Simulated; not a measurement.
# C₃H₆N radical: a spread of methods and bases

Aim: run C₃H₆N radical under a spread of inputs, and see what each costs and gives.

Computed with an electronic-structure code, Gaussian basis. Level: the settings change from run to run.

## 1. The relaxed structure

An earlier PBE0-D4 in a triple-zeta def2 set relaxation fixed the geometry.

SMILES `C=C[N]C`, 10 atoms, charge 0, spin multiplicity 2.

Atoms are counted from 1 here; the program's logs count them from 0.

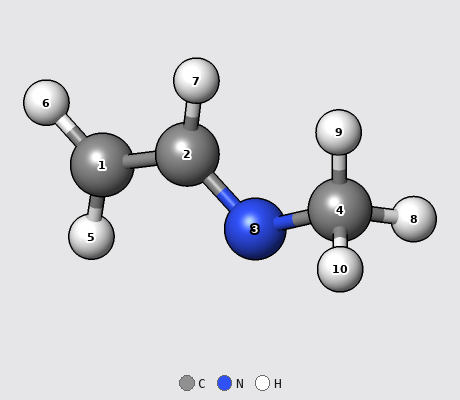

The geometry (carbon grey, nitrogen blue, hydrogen white); atoms are numbered from 1 in the order of the file.

## 2. r2SCAN50/x2c-TZVPPall

Options: restricted open-shell orbitals, coordinates scaled by 0.96, density fitting with cc-pVTZ-jkfit, D3(BJ) with three-body dispersion.

Contents of in.yaml:

```yaml
crystal:
  periodic: [false, false, false]
  atoms:
    - {symbol: C, position_ang: [-0.904581, 1.359021, -0.973460]}
    - {symbol: C, position_ang: [-0.063806, 0.598766, -0.275486]}
    - {symbol: N, position_ang: [-0.359744, -0.574088, 0.056987]}
    - {symbol: C, position_ang: [0.577602, -1.274613, 0.775683]}
    - {symbol: H, position_ang: [-1.830892, 0.979710, -1.253436]}
    - {symbol: H, position_ang: [-0.651378, 2.329010, -1.245051]}
    - {symbol: H, position_ang: [0.869502, 1.007901, -0.003299]}
    - {symbol: H, position_ang: [0.820761, -2.158186, 0.259668]}
    - {symbol: H, position_ang: [1.465375, -0.737564, 0.970847]}
    - {symbol: H, position_ang: [0.156935, -1.579205, 1.690330]}
basis:
  gaussian: {orbitals: x2c-TZVPPall, fitting: {mean_field: cc-pVTZ-jkfit}}
magnetization: {spin_polarized: false, initial_magnetization: 1}
hamiltonian: {xc: {name: r2SCAN50}, dispersion: d3bjatm}
output: {forces: true}
```

Started as:

```sh
> dft run in.yaml --threads 4 --pin off --events-out ev --progress --plain --max-ram 10444MiB
```

The program printed:

```text
Functional definition: r2SCAN50
  name "r2SCAN50"
  cite "Bursch, Neugebauer, Ehlert & Grimme, J. Chem. Phys. 156, 134105 (2022) doi:10.1063/5.0086040"
  cite "Furness, Kaplan, Ning, Perdew & Sun, J. Phys. Chem. Lett. 11, 8208 (2020) doi:10.1021/acs.jpclett.0c02405"
  cite "Furness, Kaplan, Ning, Perdew & Sun, J. Phys. Chem. Lett. 11, 9248 (2020) doi:10.1021/acs.jpclett.0c03077"
  parent r2scan
  parameter a = 0.5
  parameter k0 = 0.174
  parameter k1 = 0.065
  parameter a1 = 4.9479
  exchange = (1 - a)*r2scan_x(k0 = k0, k1 = k1, a1 = a1) + a*exact_x
  correlation = r2scan_c
496 factors; integrals over basis functions are off by at most 6.8e-1 eV
mean field evaluation 1: about -4691.7810 eV, gradient 4.5e1 eV
mean field evaluation 2: about -4691.7811 eV, gradient 4.5e1 eV
mean field evaluation 4: about -4696.1563 eV, gradient 1.1e1 eV
mean field evaluation 8: about -4696.4437 eV, gradient 1.7e-1 eV
mean field evaluation 16: about -4696.4450 eV, gradient 1.7e-4 eV
mean field -4696.44502943 eV, -172.5911714668 hartree, gradient 4.5e-5 eV, S^2 0.750000; 0 other end points of the search recorded, 0 dependent functions left out
the calculation of the forces begins
reference -4696.44503693 eV, -172.5911717426 hartree; 16, 15 occupied and 192, 193 virtual orbitals, 496 factors
Total energy: -4696.49973395 eV, -172.5931818208 hartree
Relativity: scalar
Atom 0 at    -0.904581     1.359021    -0.973460 Å, force    -0.975234     1.083967    -0.889925 eV/Å
Atom 1 at    -0.063806     0.598766    -0.275486 Å, force     0.915650     0.013385     0.424227 eV/Å
Atom 2 at    -0.359744    -0.574088     0.056987 Å, force    -1.516243    -0.976658    -0.315592 eV/Å
Atom 3 at     0.577602    -1.274613     0.775683 Å, force     0.308058    -0.452122     0.328088 eV/Å
Atom 4 at    -1.830892     0.979710    -1.253436 Å, force    -1.237535    -0.481184    -0.385317 eV/Å
Atom 5 at    -0.651378     2.329010    -1.245051 Å, force     0.289867     1.317930    -0.393640 eV/Å
Atom 6 at     0.869502     1.007901    -0.003299 Å, force     1.187051     0.485133     0.357383 eV/Å
Atom 7 at     0.820761    -2.158186     0.259668 Å, force     0.375288    -1.169782    -0.575563 eV/Å
Atom 8 at     1.465375    -0.737564     0.970847 Å, force     1.103572     0.631370     0.255719 eV/Å
Atom 9 at     0.156935    -1.579205     1.690330 Å, force    -0.450473    -0.452040     1.194619 eV/Å
Dipole moment:     0.227051     0.185792     0.031684 e Å
```

It took 4.5 s on 4 threads of Arm Neoverse V1, shared host.

Largest force 1.831 eV/Å, dipole 1.42 D.

## 3. wB97/STO-3G

Contents of in.yaml:

```yaml
crystal:
  periodic: [false, false, false]
  atoms:
    - {symbol: C, position_ang: [-0.942272, 1.415647, -1.014021]}
    - {symbol: C, position_ang: [-0.066464, 0.623715, -0.286965]}
    - {symbol: N, position_ang: [-0.374733, -0.598008, 0.059361]}
    - {symbol: C, position_ang: [0.601669, -1.327722, 0.808003]}
    - {symbol: H, position_ang: [-1.907179, 1.020531, -1.305662]}
    - {symbol: H, position_ang: [-0.678519, 2.426052, -1.296928]}
    - {symbol: H, position_ang: [0.905732, 1.049897, -0.003437]}
    - {symbol: H, position_ang: [0.854959, -2.248110, 0.270487]}
    - {symbol: H, position_ang: [1.526433, -0.768296, 1.011299]}
    - {symbol: H, position_ang: [0.163474, -1.645005, 1.760761]}
basis:
  gaussian: {orbitals: STO-3G}
magnetization: {spin_polarized: true, initial_magnetization: 1}
hamiltonian: {xc: {name: wB97}}
```

The command is unchanged.

The program printed:

```text
Functional definition: wB97
  name "wB97"
  cite "Chai & Head-Gordon, J. Chem. Phys. 128, 084106 (2008) doi:10.1063/1.2834918"
  cite "Becke, J. Chem. Phys. 107, 8554 (1997) doi:10.1063/1.475007"
  parameter omega = 0.4/bohr
  parameter cx1 = 1.13116
  parameter cx2 = -2.74915
  parameter cx3 = 12.0900
  parameter cx4 = -5.71642
  parameter css1 = -2.55352
  parameter css2 = 11.8926
  parameter css3 = -26.9452
  parameter css4 = 17.0927
  parameter cos1 = 3.99051
  parameter cos2 = -17.0066
  parameter cos3 = 1.07292
  parameter cos4 = 8.88211
  # The coefficients of nought are those of the uniform gas.
  exchange = spin_sum(e_x_unif_sr(omega)*poly(b97_u_x, 1, cx1, cx2, cx3, cx4)) + exact_x_lr(omega)
  correlation = spin_sum(e_c_pw_same_spin*poly(b97_u_same, 1, css1, css2, css3, css4))
      + integral(e_c_pw_opposite_spin*poly(b97_u_opposite, 1, cos1, cos2, cos3, cos4))
359 factors; integrals over basis functions are off by at most 3.2e-5 eV
169 factors; integrals over basis functions are off by at most 3.0e-6 eV
mean field evaluation 1: about -4636.5167 eV, gradient 1.4e1 eV
mean field evaluation 2: about -4637.3728 eV, gradient 1.2e1 eV
mean field evaluation 4: about -4638.1601 eV, gradient 9.2e-1 eV
mean field evaluation 8: about -4638.0640 eV, gradient 4.0e-2 eV
mean field evaluation 16: about -4638.0640 eV, gradient 4.0e-5 eV
mean field -4638.06400292 eV, -170.4457083148 hartree, gradient 4.0e-5 eV, S^2 0.815196; 0 other end points of the search recorded, 0 dependent functions left out
reference -4638.06399705 eV, -170.4457080991 hartree; 16, 15 occupied and 10, 11 virtual orbitals, 359 factors
Total energy: -4638.06399705 eV, -170.4457080991 hartree
```

Run time: 1.3 s. Hardware: 4 threads of Arm Neoverse V1, shared host.

⟨S²⟩ 0.815.

## 4. r2SCAN0/aug-cc-pVTZ

Options: atoms shaken by 0.08 Å, finite nuclei.

Contents of in.yaml:

```yaml
crystal:
  periodic: [false, false, false]
  atoms:
    - {symbol: C, position_ang: [-0.878537, 1.403250, -1.107667]}
    - {symbol: C, position_ang: [0.014751, 0.590744, -0.232114]}
    - {symbol: N, position_ang: [-0.536099, -0.596615, 0.067376]}
    - {symbol: C, position_ang: [0.598246, -1.258525, 0.717229]}
    - {symbol: H, position_ang: [-2.024537, 1.057307, -1.348563]}
    - {symbol: H, position_ang: [-0.694707, 2.508697, -1.325179]}
    - {symbol: H, position_ang: [0.970998, 1.038267, -0.012171]}
    - {symbol: H, position_ang: [0.865011, -2.295598, 0.359022]}
    - {symbol: H, position_ang: [1.492222, -0.743918, 0.936347]}
    - {symbol: H, position_ang: [0.212659, -1.634191, 1.710052]}
basis:
  gaussian: {orbitals: aug-cc-pVTZ, nuclear_model: gaussian}
magnetization: {spin_polarized: true, initial_magnetization: 1}
hamiltonian: {xc: {name: r2SCAN0}}
output: {forces: true}
```

The command is unchanged.

The program printed:

```text
Functional definition: r2SCAN0
  name "r2SCAN0"
  cite "Bursch, Neugebauer, Ehlert & Grimme, J. Chem. Phys. 156, 134105 (2022) doi:10.1063/5.0086040"
  cite "Furness, Kaplan, Ning, Perdew & Sun, J. Phys. Chem. Lett. 11, 8208 (2020) doi:10.1021/acs.jpclett.0c02405"
  cite "Furness, Kaplan, Ning, Perdew & Sun, J. Phys. Chem. Lett. 11, 9248 (2020) doi:10.1021/acs.jpclett.0c03077"
  parent r2scan
  parameter a = 0.25
  parameter k0 = 0.174
  parameter k1 = 0.065
  parameter a1 = 4.9479
  exchange = (1 - a)*r2scan_x(k0 = k0, k1 = k1, a1 = a1) + a*exact_x
  correlation = r2scan_c
1180 factors; their error is unknown
mean field evaluation 1: about -4687.3498 eV, gradient 3.6e1 eV
mean field evaluation 2: about -4685.7330 eV, gradient 4.0e1 eV
mean field evaluation 4: about -4693.9098 eV, gradient 3.2e0 eV
mean field evaluation 8: about -4693.9971 eV, gradient 1.1e-1 eV
mean field evaluation 16: about -4693.9738 eV, gradient 3.4e-3 eV
mean field -4693.97376270 eV, -172.5003540897 hartree, gradient 6.9e-5 eV, S^2 0.844805; 0 other end points of the search recorded, 0 dependent functions left out
the calculation of the forces begins
reference -4693.97378449 eV, -172.5003548903 hartree; 16, 15 occupied and 306, 307 virtual orbitals, 1180 factors
Total energy: -4693.97378449 eV, -172.5003548903 hartree
Atom 0 at    -0.878537     1.403250    -1.107667 Å, force    -1.283429     0.338397     1.066627 eV/Å
Atom 1 at     0.014751     0.590744    -0.232114 Å, force    -5.819325     1.274297    -3.523433 eV/Å
Atom 2 at    -0.536099    -0.596615     0.067376 Å, force     4.802090     1.614269     0.214850 eV/Å
Atom 3 at     0.598246    -1.258525     0.717229 Å, force    -2.231782    -4.323933     2.334667 eV/Å
Atom 4 at    -2.024537     1.057307    -1.348563 Å, force     3.443335     0.616247     0.730187 eV/Å
Atom 5 at    -0.694707     2.508697    -1.325179 Å, force     0.030785    -1.864966     0.220378 eV/Å
Atom 6 at     0.970998     1.038267    -0.012171 Å, force     0.295485    -0.556386     0.333488 eV/Å
Atom 7 at     0.865011    -2.295598     0.359022 Å, force    -0.360021     1.274141    -0.646455 eV/Å
Atom 8 at     1.492222    -0.743918     0.936347 Å, force     0.807221     0.949137    -0.231957 eV/Å
Atom 9 at     0.212659    -1.634191     1.710052 Å, force     0.315641     0.678796    -0.498353 eV/Å
Dipole moment:     0.306989     0.181515     0.076386 e Å
```

It took 13 s on 4 threads of Arm Neoverse V1, shared host; peak memory 1.1 GiB.

Largest force 6.921 eV/Å, dipole 1.75 D, ⟨S²⟩ 0.845.

## 5. revPBE0/cc-pVTZ

Set apart from the defaults: D3(BJ) with three-body dispersion.

Contents of in.yaml:

```yaml
crystal:
  periodic: [false, false, false]
  atoms:
    - {symbol: C, position_ang: [-0.942272, 1.415647, -1.014021]}
    - {symbol: C, position_ang: [-0.066464, 0.623715, -0.286965]}
    - {symbol: N, position_ang: [-0.374733, -0.598008, 0.059361]}
    - {symbol: C, position_ang: [0.601669, -1.327722, 0.808003]}
    - {symbol: H, position_ang: [-1.907179, 1.020531, -1.305662]}
    - {symbol: H, position_ang: [-0.678519, 2.426052, -1.296928]}
    - {symbol: H, position_ang: [0.905732, 1.049897, -0.003437]}
    - {symbol: H, position_ang: [0.854959, -2.248110, 0.270487]}
    - {symbol: H, position_ang: [1.526433, -0.768296, 1.011299]}
    - {symbol: H, position_ang: [0.163474, -1.645005, 1.760761]}
basis:
  gaussian: {orbitals: cc-pVTZ}
magnetization: {spin_polarized: true, initial_magnetization: 1}
hamiltonian: {xc: {name: revPBE0}, dispersion: d3bjatm}
output: {forces: true}
```

Launched as before.

The program printed:

```text
Functional definition: revPBE0
  name "revPBE0"
  cite "Zhang & Yang, Phys. Rev. Lett. 80, 890 (1998) doi:10.1103/PhysRevLett.80.890"
  cite "Adamo & Barone, J. Chem. Phys. 110, 6158 (1999) doi:10.1063/1.478522"
  cite "Perdew, Burke & Ernzerhof, Phys. Rev. Lett. 77, 3865 (1996) doi:10.1103/PhysRevLett.77.3865"
  parameter a = 0.25
  parameter kappa = 1.245
  parameter beta = 0.06672455060314922
  exchange = (1 - a)*pbe_x(kappa = kappa, mu = beta*pi^2/3) + a*exact_x
  correlation = pbe_c(beta = beta)
1057 factors; their error is unknown
mean field evaluation 1: about -4690.8283 eV, gradient 3.5e1 eV
mean field evaluation 2: about -4689.7812 eV, gradient 3.7e1 eV
mean field evaluation 4: about -4696.5586 eV, gradient 2.5e0 eV
mean field evaluation 8: about -4696.5974 eV, gradient 1.9e-1 eV
mean field evaluation 16: about -4696.5885 eV, gradient 5.1e-4 eV
mean field -4696.58852863 eV, -172.5964449650 hartree, gradient 5.0e-5 eV, S^2 0.790163; 0 other end points of the search recorded, 0 dependent functions left out
the calculation of the forces begins
reference -4696.58856279 eV, -172.5964462206 hartree; 16, 15 occupied and 188, 189 virtual orbitals, 1057 factors
Total energy: -4696.95190936 eV, -172.6097989605 hartree
Atom 0 at    -0.942272     1.415647    -1.014021 Å, force    -0.114060     0.102226    -0.093637 eV/Å
Atom 1 at    -0.066464     0.623715    -0.286965 Å, force     0.168456     0.069549     0.052487 eV/Å
Atom 2 at    -0.374733    -0.598008     0.059361 Å, force    -0.186012    -0.087630    -0.051231 eV/Å
Atom 3 at     0.601669    -1.327722     0.808003 Å, force     0.125591    -0.080153     0.093789 eV/Å
Atom 4 at    -1.907179     1.020531    -1.305662 Å, force     0.016397     0.007781     0.003590 eV/Å
Atom 5 at    -0.678519     2.426052    -1.296928 Å, force    -0.004014    -0.009388     0.002516 eV/Å
Atom 6 at     0.905732     1.049897    -0.003437 Å, force    -0.016372     0.002870    -0.011199 eV/Å
Atom 7 at     0.854959    -2.248110     0.270487 Å, force     0.005290     0.006282     0.001525 eV/Å
Atom 8 at     1.526433    -0.768296     1.011299 Å, force     0.000541    -0.016566     0.005592 eV/Å
Atom 9 at     0.163474    -1.645005     1.760761 Å, force     0.004184     0.005027    -0.003431 eV/Å
Dipole moment:     0.216861     0.158054     0.038051 e Å
```

Run time: 3.3 s. Hardware: 4 threads of Arm Neoverse V1, shared host.

Largest force 0.212 eV/Å, dipole 1.30 D, ⟨S²⟩ 0.790.

(Part 1 of 2 ends here.)
